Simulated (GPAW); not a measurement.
# X-ray absorption near the Rh L₃ edge of InRh

InRh, cubic, space group Pm3̄m (No. 221), with a = 3.196 Å. The nearest neighbours of the Rh atom in question are eight In at 2.77 Å and six Rh at 3.20 Å. The Rh L₃ edge was computed with LDA in GPAW, from dipole transitions into the empty bands. One of the 8 atoms of the repeated cell carries a core hole, and the excited electron sits in the lowest empty state. The lines are broadened by a Gaussian of 2.13 eV full width that widens to 3.5 eV at 25 eV.

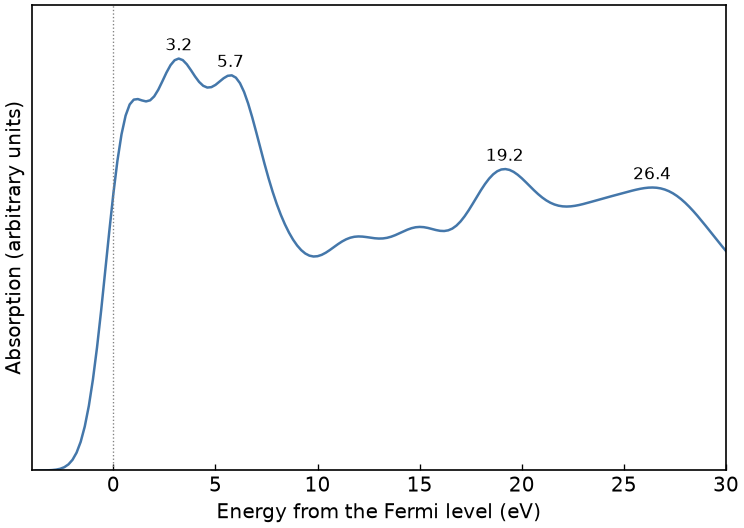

An L₃ edge shows transitions from the 2p level into empty d and, weakly, s states on the absorbing atom. The curve peaks 3.2 eV above the Fermi level, with others at 5.7 eV, 19.2 eV and 26.4 eV. It climbs through half its greatest height at −0.4 eV. Only the L₃ part is shown: the L₂ edge isn't added. With holes 5.5 Å apart the shape may not be converged with the size of the cell.

Wall times of the underlying runs (GPAW, LDA, InRh, cutoff 430 eV), all on 4 MPI ranks of Intel Xeon 6975P-C (Granite Rapids), shared host:

| run | atoms | k-mesh | spectrum's k-mesh | empty bands | core hole | wall time |
| --- | --- | --- | --- | --- | --- | --- |
| SCF | 2 | 8×8×8 | – | – | – | 9.1 s |
| core-level spectrum | 8 | 6×6×6 | 6×6×6 | 101 | XCH | 53 s |
